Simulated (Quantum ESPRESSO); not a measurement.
# Infrared lines of CsCaBr₃

CsCaBr₃, cubic, space group Pm3̄m (No. 221), a = 5.526 Å. Zone-centre modes computed with LDA in Quantum ESPRESSO (a plane-wave cutoff of 1075 eV and 4 × 4 × 4 k-points), at the computed lattice constants. Each line is drawn with a width of 10 cm⁻¹, chosen for the plot; the lines are those of transverse modes, and the longitudinal ones of polar modes lie higher.

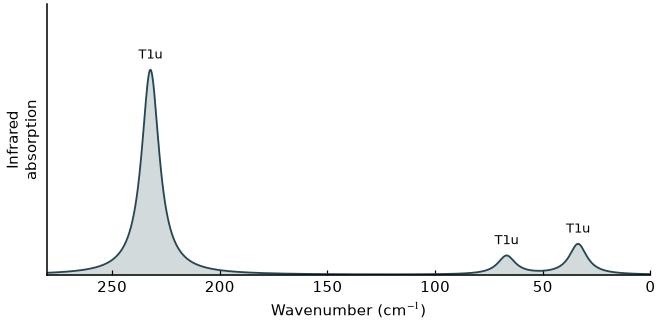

The primitive cell has five atoms, so there are 12 optical modes at the zone centre; they fall on four frequencies. The strongest infrared line is the T1u one at 232.2 cm⁻¹.

Whether CsCaBr₃ takes this structure at room conditions isn't tested here.

Wall times in the study that this comes from, which may hold more runs than are used here (LDA, CsCaBr3, 5 atoms, k-mesh 4×4×4, cutoff 79 Ry), on shared hosts:

| program | run | hardware | wall time |
| --- | --- | --- | --- |
| Quantum ESPRESSO's pw.x | SCF | 4 MPI ranks of Intel Xeon at 2.70GHz | 34 s |
| Quantum ESPRESSO's ph.x | phonons by linear response | 4 MPI ranks of Intel Xeon at 2.70GHz | 18 min |
| Quantum ESPRESSO's dynmat.x | zone-centre modes, IR and Raman | 1 thread of Intel Xeon at 2.70GHz | 0.74 s |

Each time is that of one step. Some steps read the files of earlier runs, which need not all be listed here.

[This study's Quantum ESPRESSO runs used version 7.5.]
